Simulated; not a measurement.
# CaAsPt: structure and electronic properties, part 2 of 2

The task, for CaAsPt: relax cell and atoms and compute bands, density of states and charges.

DFT r2SCAN, scalar-relativistic, plane waves, PAW.

## Step 4: Static run: bands, density of states and charges

input.yaml

```yaml
crystal:
  lattice:
    - [-2.09785365, 2.09785365, 21.9364790952]
    - [2.09785365, -2.09785365, 21.9364790952]
    - [2.09785365, 2.09785365, -21.9364790952]
  atoms:
    - { symbol: Ca, position: [0.5006046587, 0.0006046587, 0.5] }
    - { symbol: Ca, position: [0.7506046587, 0.7506046587, 0.0] }
    - { symbol: Ca, position: [0.3342186582, 0.8342186582, 0.5] }
    - { symbol: Ca, position: [0.5842186582, 0.5842186582, 0.0] }
    - { symbol: Ca, position: [0.6670323591, 0.1670323591, 0.5] }
    - { symbol: Ca, position: [0.9170323591, 0.9170323591, 0.0] }
    - { symbol: As, position: [0.8062972696, 0.3062972696, 0.5] }
    - { symbol: As, position: [0.2227106283, 0.2227106283, 0.0] }
    - { symbol: As, position: [0.9727106283, 0.4727106283, 0.5] }
    - { symbol: As, position: [0.0562972696, 0.0562972696, 0.0] }
    - { symbol: As, position: [0.3899042229, 0.3899042229, 0.0] }
    - { symbol: As, position: [0.1399042229, 0.6399042229, 0.5] }
    - { symbol: Pt, position: [0.1118385437, 0.1118385437, 0.0] }
    - { symbol: Pt, position: [0.8618385437, 0.3618385437, 0.5] }
    - { symbol: Pt, position: [0.0278945075, 0.5278945075, 0.5] }
    - { symbol: Pt, position: [0.4455046421, 0.4455046421, 0.0] }
    - { symbol: Pt, position: [0.1955046421, 0.6955046421, 0.5] }
    - { symbol: Pt, position: [0.2778945075, 0.2778945075, 0.0] }
basis:
  ecutwfc: 500
kpoints:
  mp_grid: { grid: [12, 12, 12] }
  band_path:
    path:
      - [[0.0, 0.0, 0.0], [0.0, 0.0, 0.5], [0.25, 0.25, 0.25], [0.0, 0.5, 0.0], [0.0, 0.0, 0.0], [0.5, 0.5, -0.5], [0.25228642, 0.74771358, -0.25228642]]
      - [[-0.25228642, 0.25228642, 0.25228642], [0.0, 0.0, 0.0]]
      - [[0.0, 0.0, 0.5], [-0.00457285, 0.00457285, 0.5]]
      - [[0.5, 0.5, -0.00457285], [0.5, 0.5, -0.5]]
    npoints: 10
hamiltonian:
  xc: r2scan
scf:
  occupations: { method: gaussian, width: 0.1 }
  n_extra_bands: 45
output:
  forces: true
  stress: true
  eigenvalues: true
  populations: true
  dos: { projected: true, de: 0.02, nscf_kmesh: { grid: [18, 18, 18] } }
  bader: false
  write_density: true
  write_potential: true
  elf: true
  volumetric_format: npy
```

On the command line:

```bash
$ dft run input.yaml --threads 8 --pin off --max-ram 22528MiB --backend cpu --events-out ev --progress --plain --runs-dir out
```

What it wrote:

```text
Warning: RAYON_NUM_THREADS=8 ignored (pool sized by the plan → 8); use --threads N
basis.fft_grid_basis auto: the FFT boxes are laid along the combinations [[1, -1, 0], [0, 1, 0], [1, 0, 1]] of the cell's own vectors, 5.934, 22.136 and 4.196 Å long. The dense box has 45×162×32 points. Along the cell's own vectors, as sized, it would have 162×162×162, 18.23 times as many. Of the 8 symmetry operations that the crystal satisfies within crystal.symmetry.tolerance (time reversal apart; of a slab, those that keep its plane) the dense box along the cell's own vectors carries 8, and the one as laid loses 7 of those. basis.fft_grid_basis: typed keeps the cell's own vectors: state it where this run's energies or levels are differenced outside the engine with another run's, or held beside a run that keeps those vectors. Those combinations have planes normal to reciprocal vector 3, as the cell's own vectors have. Each planar average written beside output.write_density, output.write_potential has a row for each plane of the box: 32. The volumetric files lie along those combinations, not along the cell's own vectors: a cube or XSF file states them, and fields.json those of NumPy files.
scf.n_extra_bands = 45 over 129 filled bands (N_el = 258.0): the run solves 174 bands
Engine: dft, x86_64-unknown-linux-gnu
Pseudopotentials: kind: paw
Pseudopotential: Ca, paw, valence charge 10, recommended cutoff 500 eV (meta_gga), Ca.paw
Pseudopotential: As, paw, valence charge 15, recommended cutoff 500 eV (meta_gga), As.paw
Pseudopotential: Pt, paw, valence charge 18, recommended cutoff 500 eV (meta_gga), Pt.paw
Functional definition: r2SCAN
  parameter k0 = 0.174
  parameter k1 = 0.065
  parameter a1 = 4.9479
  exchange = r2scan_x(k0 = k0, k1 = k1, a1 = a1)
  correlation = r2scan_c
Crystal: 18 atoms, lattice volume = 386.169 Å³
Basis set: ecut = 500 eV, 9799 PW (Γ), FFT grids on a1−a2, a2, a1+a3, exchange–correlation on 180×648×128 points (64 copies of the dense FFT grid, shifted against one another)
Bands: 174, of which v1, the nominal top of the filled ones, is band 129 counted from 1 (128 counted from 0)
Symmetry: 8 space group operations
Space group: I41md (ITA 109), of the structure as read, at distance tolerance 7.3e-5 Å
k-points: 163 of 1728 (time reversal used)
Non-local potential: Ca, projectors of the file, l = 0: 3, l = 1: 2, l = 2: 2
Non-local potential: As, projectors of the file, l = 0: 2, l = 1: 2, l = 2: 3, l = 3: 1
Non-local potential: Pt, projectors of the file, l = 0: 3, l = 1: 2, l = 2: 2, l = 3: 1
PAW form: soft (Blöchl's): semilocal exchange-correlation on the pseudo side does not see the compensation charge
PAW frozen core: Ca, regenerated for the run's functional (the file was generated under x = pbe(κ = 0.804, μ = 0.2195149727645171), c = pbe(β = 0.06672455060314922))
PAW frozen core: As, regenerated for the run's functional (the file was generated under x = pbe(κ = 0.804, μ = 0.2195149727645171), c = pbe(β = 0.06672455060314922))
PAW frozen core: Pt, regenerated for the run's functional (the file was generated under x = pbe(κ = 0.804, μ = 0.2195149727645171), c = pbe(β = 0.06672455060314922))
PAW one-centre angular grid: Ca, 302 points (default); XC on 160 Gauss nodes
PAW one-centre angular grid: As, 590 points (default); XC on 160 Gauss nodes
PAW one-centre angular grid: Pt, 590 points (default); XC on 160 Gauss nodes
Initial density: superposition of atomic densities (neutral atoms: chi_scale 0, normalization atom), corrected by the library's trained network
Initial wavefunctions: pseudopotential atomic-orbital guess
Functional: x = r2scan, c = r2scan; τ floored in thin density (d = 2e-4 eV/Å³)
SCF iter   1: F=—  HF=-115358.773135 eV  |F-HF|=—  |Δ(HF+E_count)|=         —  Δρ=1.22e-2  dr2=9.86e-1  dr2_τ=1.96e-1  ethr=1.77e-3  ⟨swp⟩=6.3  Hψ=116501  notcnv=0  defer=3603
preconditioner: auto → Kerker (q_TF=auto, 2.551 Å⁻¹)  [metal: Δε(μ)=0.006 eV  Ē_g=9.103 eV  σ=0.100 eV  W_gap=0.03  n_scr=108 (ndim 8)  ℏωp=19.1 eV  f_vac=0.000  D(μ)=5.88/eV (n_scr^D=34)]
SCF iter   2: F=—  HF=-115358.920190 eV  |F-HF|=—  |Δ(HF+E_count)|=   1.47e-1  Δρ=4.57e-3  dr2=1.63e-1  dr2_τ=2.26e-2  ethr=3.82e-4  ⟨swp⟩=2.0  Hψ=37898  notcnv=0  defer=6203
SCF iter   3: F=—  HF=-115358.904225 eV  |F-HF|=—  |Δ(HF+E_count)|=   1.60e-2  Δρ=2.26e-3  dr2=4.30e-2  dr2_τ=5.77e-4  ethr=6.32e-5  ⟨swp⟩=2.0  Hψ=27962  notcnv=0  defer=6203
SCF iter   4: F=—  HF=-115358.896328 eV  |F-HF|=—  |Δ(HF+E_count)|=   7.90e-3  Δρ=6.25e-4  dr2=2.72e-3  dr2_τ=1.25e-4  ethr=1.67e-5  ⟨swp⟩=2.0  Hψ=30442  notcnv=0  defer=6203
SCF iter   5: F=—  HF=-115358.896401 eV  |F-HF|=—  |Δ(HF+E_count)|=   7.32e-5  Δρ=2.19e-4  dr2=4.18e-4  dr2_τ=2.63e-5  ethr=1.05e-6  ⟨swp⟩=2.0  Hψ=38307  notcnv=0  defer=6203
SCF iter   6: F=—  HF=-115358.896245 eV  |F-HF|=—  |Δ(HF+E_count)|=   1.56e-4  Δρ=1.00e-4  dr2=1.17e-4  dr2_τ=1.63e-6  ethr=1.62e-7  ⟨swp⟩=2.0  Hψ=38331  notcnv=0  defer=6203
SCF iter   7: F=—  HF=-115358.896251 eV  |F-HF|=—  |Δ(HF+E_count)|=   6.40e-6  Δρ=4.00e-5  dr2=3.39e-5  dr2_τ=4.28e-7  ethr=4.53e-8  ⟨swp⟩=2.0  Hψ=30106  notcnv=0  defer=6203
SCF iter   8: F=—  HF=-115358.896673 eV  |F-HF|=—  |Δ(HF+E_count)|=   4.22e-4  Δρ=2.06e-5  dr2=4.02e-6  dr2_τ=2.61e-7  ethr=1.32e-8  ⟨swp⟩=2.0  Hψ=32512  notcnv=0  defer=6203
SCF iter   9: F=—  HF=-115358.896673 eV  |F-HF|=—  |Δ(HF+E_count)|=   1.86e-7  Δρ=1.02e-5  dr2=1.67e-6  dr2_τ=9.45e-8  ethr=1.56e-9  ⟨swp⟩=2.0  Hψ=42239  notcnv=0  defer=6203
SCF iter  10: F=—  HF=-115358.896673 eV  |F-HF|=—  |Δ(HF+E_count)|=   1.82e-7  Δρ=4.89e-6  dr2=1.81e-7  dr2_τ=1.73e-8  ethr=6.45e-10  ⟨swp⟩=2.0  Hψ=38374  notcnv=0  defer=6203
SCF iter  11: F=-115358.896673 eV  HF=-115358.896673 eV  |F-HF|=9.01e-9  |Δ(HF+E_count)|=   1.37e-8  Δρ=1.51e-6  dr2=2.23e-8  dr2_τ=3.70e-10  ethr=3.88e-11  ⟨swp⟩=14.0  Hψ=206643  notcnv=0
SCF 1 converged in 11 iterations: F = -115358.896673 eV  dr2 = 2.23e-8
NSCF: frozen V_eff on 94 k-points
NSCF: frozen V_eff on 480 k-points
SCF converged after 11 iterations
Free energy (F): -115358.896673 eV
Harris-Foulkes:  -115358.896673 eV  (|F-HF|=9.01e-9)
Internal energy: -115358.867090 eV  (E = F + TS)
E sigma→0 (E₀):  -115358.881881 eV
Entropy (-TS):   -0.029583 eV (-1.643 meV/atom)
Fermi energy:    12.120182 eV
--- Per-component energies (eV) ---
  E_band       = -3967.098935
  E_kinetic    = 6133.770145
  E_local      = -28940.436158  (includes V_loc(G=0)·N_el)
  E_nonlocal   = -2426.291556
  E_hartree    = 12802.911557
  E_xc         = -2776.248267
  E_vxc        = -3714.874246  (∫ρ·V_xc dr)
  E_paw        = -73160.197526  (= ΣΔE_a)
  E_vpaw       = -856.022020  (= ΣTr[D̂ρ^β])
  E_aug_tail   = 0.000797  (compensation charges beyond the density's cutoff)
  E_vtau       = 230.933468  (kinetic-family band-sum trace: ∫τ·v_τ [+ j·A + Jᵃ·Aᵃ] dr)
  E_ewald      = -26980.918677
  E_core_change = -11.457405  (= ΣΔE_core)
  E_smearing   = -0.029583  (= −TS)
  E_closure    = 0.000000  (closes the sum)
  Σ components = -115358.896673   (vs F -115358.896673, Δ=0.00e0)
--- Forces (eV/Å), atoms counted from 1 ---
  atom   1  Ca    -0.00000000     0.00000000    -0.00014090
  atom   2  Ca     0.00000000    -0.00000000    -0.00014090
  atom   3  Ca    -0.00000000     0.00000000     0.00009080
  atom   4  Ca     0.00000000     0.00000000     0.00009080
  atom   5  Ca    -0.00000000     0.00000000    -0.00018051
  atom   6  Ca     0.00000000    -0.00000000    -0.00018051
  atom   7  As     0.00000000    -0.00000000     0.00004950
  atom   8  As     0.00000000     0.00000000     0.00025690
  atom   9  As    -0.00000000     0.00000000     0.00025690
  atom  10  As     0.00000000     0.00000000     0.00004950
  atom  11  As    -0.00000000    -0.00000000     0.00001177
  atom  12  As    -0.00000000    -0.00000000     0.00001177
  atom  13  Pt     0.00000000    -0.00000000    -0.00005171
  atom  14  Pt    -0.00000000     0.00000000    -0.00005171
  atom  15  Pt    -0.00000000    -0.00000000    -0.00001032
  atom  16  Pt    -0.00000000    -0.00000000    -0.00003435
  atom  17  Pt    -0.00000000     0.00000000    -0.00003435
  atom  18  Pt    -0.00000000     0.00000000    -0.00001032
  max |Σ_I F_I| component: 1.76e-5 eV/Å
--- Stress (GPa, compression-positive) ---
       -0.000476       0.000000      -0.000000
        0.000000      -0.000476       0.000000
       -0.000000       0.000000       0.000388
  P = ⅓ Tr σ = -0.0002 GPa (-0.002 kbar)
--- Band table (eV; the first three rows and the last of 163) ---
  k-point 0: bands = ["-88.1995", "-88.1995", "-88.1835", "-88.1835", "-88.0902", "-88.0902", "-41.9679", "-41.9679", "-41.9506", "-41.9506", "-41.9467", "-41.9467", "-41.9326", "-41.9326", "-41.8435", "-41.8435", "-41.8414", "-41.8414", "-41.6515", "-41.6515", "-41.6345", "-41.6345", "-41.5595", "-41.5595", "-30.4895", "-30.4895", "-30.4652", "-30.4652", "-30.4423", "-30.4423", "-24.2433", "-24.2433", "-24.2416", "-24.2416", "-24.2293", "-24.2293", "-24.2245", "-24.2245", "-24.2245", "-24.2245", "-24.1661", "-24.1661", "-24.1653", "-24.1653", "-24.1419", "-24.1419", "-24.1407", "-24.1407", "-24.1331", "-24.1331", "-24.1331", "-24.1331", "-24.1312", "-24.1312", "-24.1135", "-24.1135", "-24.1112", "-24.1112", "-24.1102", "-24.1102", "-10.6658", "-10.6597", "-10.6314", "-10.6181", "-10.6169", "-10.6169", "-10.6027", "-10.6027", "-10.5953", "-10.5953", "-10.5939", "-10.5890", "-10.5890", "-10.5866", "-10.5715", "-10.5715", "-10.5586", "-10.5586", "-0.5947", "-0.4074", "-0.3173", "0.1223", "0.1983", "0.4615", "5.8670", "5.9486", "6.0398", "6.2527", "6.3987", "6.5284", "6.7146", "6.7146", "7.0181", "7.0181", "7.5435", "7.5435", "8.2433", "8.2433", "8.3729", "8.4047", "8.4632", "8.5252", "8.6308", "8.6308", "8.6554", "8.6621", "8.8834", "8.9892", "9.0137", "9.0508", "9.0508", "9.0627", "9.1130", "9.1674", "9.1933", "9.6381", "9.7474", "10.5491", "10.5491", "11.0528", "11.0528", "11.4745", "11.6580", "11.8296", "11.8296", "11.8841", "11.8841", "12.7463", "12.7463", "13.1236", "13.3490", "13.3490", "13.5125", "14.2744", "14.3239", "14.4075", "14.4690", "14.5563", "15.0846", "15.2635", "15.2987", "15.9308", "16.0296", "16.3921", "16.6244", "16.6244", "16.6314", "16.7105", "16.7183", "16.7183", "16.7277", "16.7395", "16.7757", "16.8641", "16.8641", "16.8858", "16.8902", "16.9693", "16.9707", "17.0114", "17.0114", "17.0827", "17.0827", "17.1051", "17.2394", "17.3994", "17.3994", "17.4634", "18.6993", "18.8476", "19.1191", "19.1399", "19.1399", "19.1689"]
[... 3 lines left out ...]
--- Löwdin populations: 18 sites ---
  site symbol       q [e]
     0     Ca      8.4638
     1     Ca      8.4638
     2     Ca      8.4624
     3     Ca      8.4624
     4     Ca      8.4705
     5     Ca      8.4705
     6     As     15.9063
     7     As     15.8723
     8     As     15.8723
     9     As     15.9063
    10     As     15.9188
    11     As     15.9188
    12     Pt     18.1582
    13     Pt     18.1582
    14     Pt     18.1460
    15     Pt     18.1312
    16     Pt     18.1312
    17     Pt     18.1460
  spilling = 0.011400 (of n_electrons = 258.000000)
```

It took 30 min on 8 threads of Intel Xeon at 2.70GHz, shared host; peak memory 20 GiB.

Site by site:

```tsv
atom	Löwdin electrons
Ca1	8.46
Ca2	8.46
Ca3	8.46
Ca4	8.46
Ca5	8.47
Ca6	8.47
As7	15.91
As8	15.87
As9	15.87
As10	15.91
As11	15.92
As12	15.92
Pt13	18.16
Pt14	18.16
Pt15	18.15
Pt16	18.13
Pt17	18.13
Pt18	18.15
```

The Löwdin counts miss 2.94 of the 258 electrons, which the atomic orbitals do not span, so they are no charges.

From bands.tsv, the levels nearest the Fermi level at the path's corners, in eV from the Fermi level:

| point | band 125 | band 126 | band 127 | band 128 | band 129 | band 130 | band 131 | band 132 |
| --- | --- | --- | --- | --- | --- | --- | --- | --- |
| Γ | -0.29 | -0.24 | -0.24 | 0.63 | 0.63 | 1.00 | 1.23 | 1.23 |
| X | -1.54 | -1.54 | -1.00 | -1.00 | -0.95 | -0.95 | -0.53 | -0.53 |
| P | -1.54 | -1.54 | -1.00 | -1.00 | -0.95 | -0.95 | -0.53 | -0.53 |
| N | -1.03 | -0.59 | -0.32 | 0.28 | 0.30 | 0.92 | 0.98 | 1.10 |
| Γ | -0.29 | -0.24 | -0.24 | 0.63 | 0.63 | 1.00 | 1.23 | 1.23 |
| M | 0.01 | 0.01 | 0.39 | 0.39 | 0.56 | 0.56 | 1.24 | 1.24 |
| S | -1.02 | -0.60 | -0.32 | 0.28 | 0.31 | 0.91 | 1.00 | 1.08 |
| S0 | -1.02 | -0.60 | -0.32 | 0.28 | 0.31 | 0.91 | 1.00 | 1.08 |
| Γ | -0.29 | -0.24 | -0.24 | 0.63 | 0.63 | 1.00 | 1.23 | 1.23 |
| X | -1.54 | -1.54 | -1.00 | -1.00 | -0.95 | -0.95 | -0.53 | -0.53 |
| R | -1.54 | -1.54 | -1.00 | -1.00 | -0.95 | -0.95 | -0.53 | -0.53 |
| G | -1.54 | -1.54 | -1.00 | -1.00 | -0.95 | -0.95 | -0.53 | -0.53 |
| M | 0.01 | 0.01 | 0.39 | 0.39 | 0.56 | 0.56 | 1.24 | 1.24 |

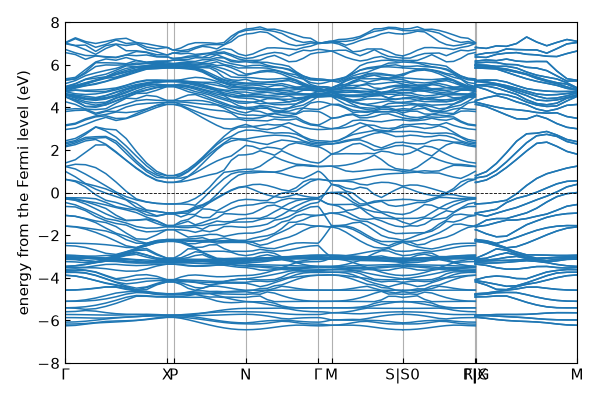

Bands along the path. Deeper bands lie below the window drawn.

States per cell in windows of 1 eV, from dos.tsv and pdos.tsv (zero at the Fermi level):

| from | to | total | As 4p | Pt 6s | Pt 5d |
| --- | --- | --- | --- | --- | --- |
| -6 | -5 | 11.57 | 4.81 | 1.07 | 5.21 |
| -5 | -4 | 16.58 | 6.36 | 0.08 | 9.26 |
| -4 | -3 | 24.91 | 1.53 | 0.82 | 21.41 |
| -3 | -2 | 13.34 | 1.27 | 1.05 | 9.92 |
| -2 | -1 | 9.82 | 3.87 | 0.38 | 4.19 |
| -1 | 0 | 9.84 | 4.77 | 0.22 | 3.37 |
| 0 | 1 | 5.56 | 2.30 | 0.14 | 1.34 |
| 1 | 2 | 5.03 | 0.94 | 0.15 | 0.51 |
| 2 | 3 | 7.05 | 0.68 | 0.44 | 0.31 |
| 3 | 4 | 10.03 | 0.86 | 0.99 | 0.52 |
| 4 | 5 | 24.00 | 1.17 | 0.80 | 0.66 |
| 5 | 6 | 20.89 | 0.98 | 0.32 | 0.38 |

Below -6 eV lie 172 or so more states.

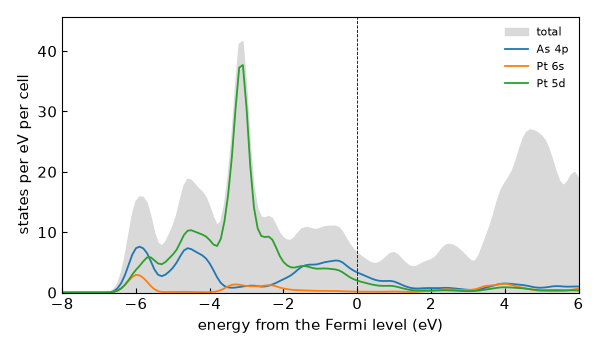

Total and projected density of states, smoothed over about 0.40 eV.

The maps below are laid out on this run's own conventional cell (a, b, c = 4.196, 4.196, 43.873 Å).

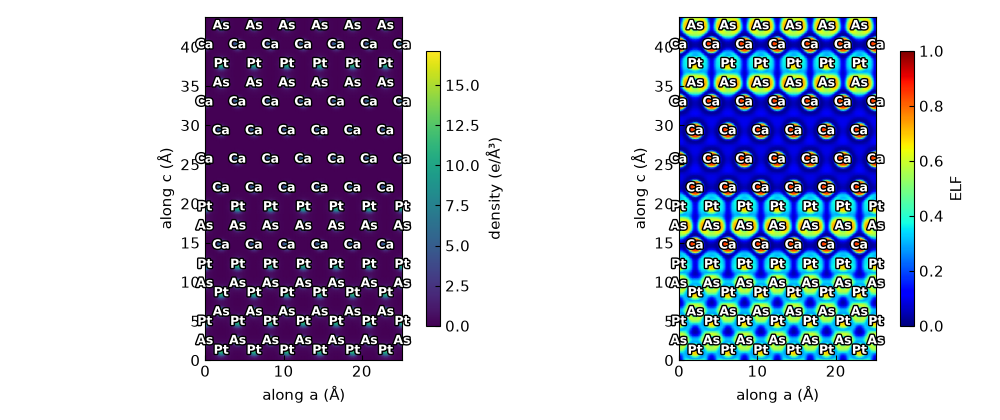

Density (left) and ELF (right) in a lattice plane of the grid's cell (edges 4.20 and 43.87 Å, at 0.000 of the third edge), which holds Ca and As and Pt. Only atoms in the plane are labelled; the density scale stops at 17.12 e/Å³. Both are smooth fields of the valence electrons: close to the nuclei they are not physical.

The highest ELF values outside the cores: 0.74 beside As, off the lines to its neighbours, 1.1 Å from As; 0.61 in the shell around As, 0.9 Å from As.

## Step 5: Results

This closing draws on all 2 parts.

```
                                                               quantity                                                                       value
                                            relaxed cell (conventional)  a = 4.196 Å, b = 4.196 Å, c = 43.873 Å, α = 90.00°, β = 90.00°, γ = 90.00°
                                                   space group (0.01 Å)                                                            I4_1md (No. 109)
                                                                 volume                                                               21.45 Å³/atom
formation energy (elements from runs with the same settings, not shown)                                                               -1.14 eV/atom
                                                                    gap                                                                none (metal)
                                              states at the Fermi level                                                        6.43 per eV per cell
```

In words: Relaxation left the volume within 0.5 % of the start. Against the measured lattice constant a of CaAsPt, 4.18 Å (quoted in “CaPtAs: a new noncentrosymmetric superconductor”, 2019, arxiv:1912.01993), the calculated 4.196 Å is off by +0.4 %. Measured lattice constant c of CaAsPt: 43.7 Å (quoted in “CaPtAs: a new noncentrosymmetric superconductor”, 2019, arxiv:1912.01993). This calculation gives 43.873 Å (+0.4 %). That is the cell relaxed with r2SCAN, without thermal expansion or zero-point motion. Bands cross the Fermi level: a metal at this level of theory. Of the projected weight within 0.25 eV of the Fermi level, the largest part is As 4p (59 %) and Pt 5d (35 %). The projections leave out shells that the potentials don't hold, such as empty d states. Spin-orbit coupling is left out, which matters for the bands of Pt.
